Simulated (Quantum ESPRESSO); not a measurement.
# Phonons of Sr with LDA and PBE

Strontium (Sr) in the cubic space group Fm3̄m. Each set was computed in Quantum ESPRESSO at the lattice constants that its functional gives at zero pressure. Both runs share their settings: phonons by linear response on a 4 × 4 × 4 mesh of wavevectors (a plane-wave cutoff of 1020 eV and 12 × 12 × 12 k-points).

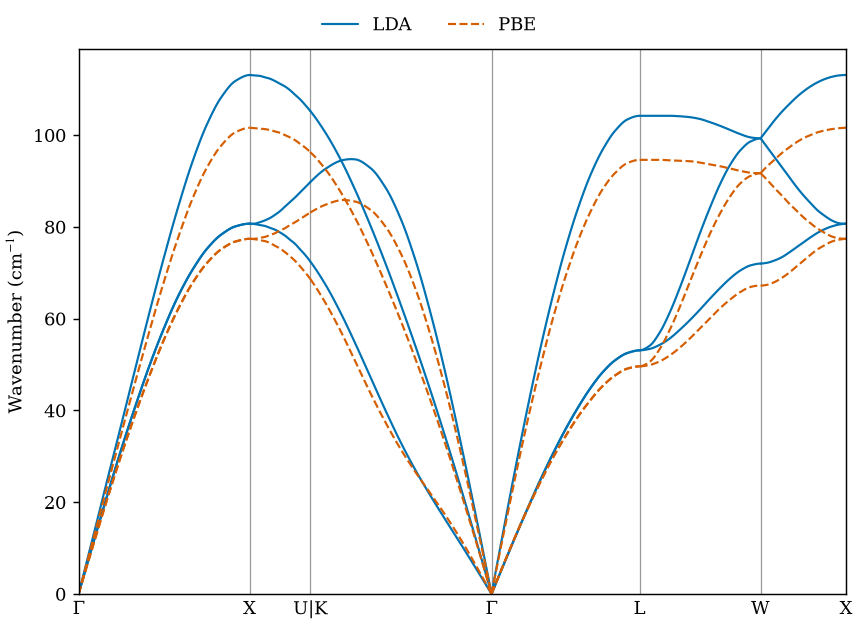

| functional | lattice constants | highest frequency on the path |
| --- | --- | --- |
| LDA | a = 5.786 Å | 113 cm⁻¹ |
| PBE | a = 6.016 Å | 102 cm⁻¹ |

LDA has the smaller cell and the higher top frequency, PBE the larger cell and the lower: 12.4 % more volume goes with a top frequency 10.2 % lower. At X the lowest branch lies at 80.7 cm⁻¹ (LDA) and 77.4 cm⁻¹ (PBE).

Measured cost of this study's runs, whether or not they are used above (Sr, 1 atom, k-mesh 12×12×12, cutoff 75 Ry), on shared hosts:

| program | run | level | q-mesh | hardware | wall time |
| --- | --- | --- | --- | --- | --- |
| Quantum ESPRESSO's pw.x | SCF | LDA | – | 4 MPI ranks of Intel Xeon Platinum 8488C (Sapphire Rapids) | 8.2 s |
| Quantum ESPRESSO's ph.x | phonons by linear response | LDA | 4×4×4 | 4 MPI ranks of Intel Xeon Platinum 8488C (Sapphire Rapids) | 37 min |
| Quantum ESPRESSO's matdyn.x | phonon dispersion | LDA | 4×4×4 | 1 thread of Intel Xeon Platinum 8488C (Sapphire Rapids) | 0.77 s |
| Quantum ESPRESSO's pw.x | SCF | PBE | – | 4 MPI ranks of Arm Neoverse V1 | 13 s |
| Quantum ESPRESSO's ph.x | phonons by linear response | PBE | 4×4×4 | 4 MPI ranks of Arm Neoverse V1 | 59 min |
| Quantum ESPRESSO's matdyn.x | phonon dispersion | PBE | 4×4×4 | 1 thread of Arm Neoverse V1 | 0.46 s |

Each time is that of one step. Some steps read the files of earlier runs, which need not all be listed here.

[This study's Quantum ESPRESSO runs used version 7.5.]
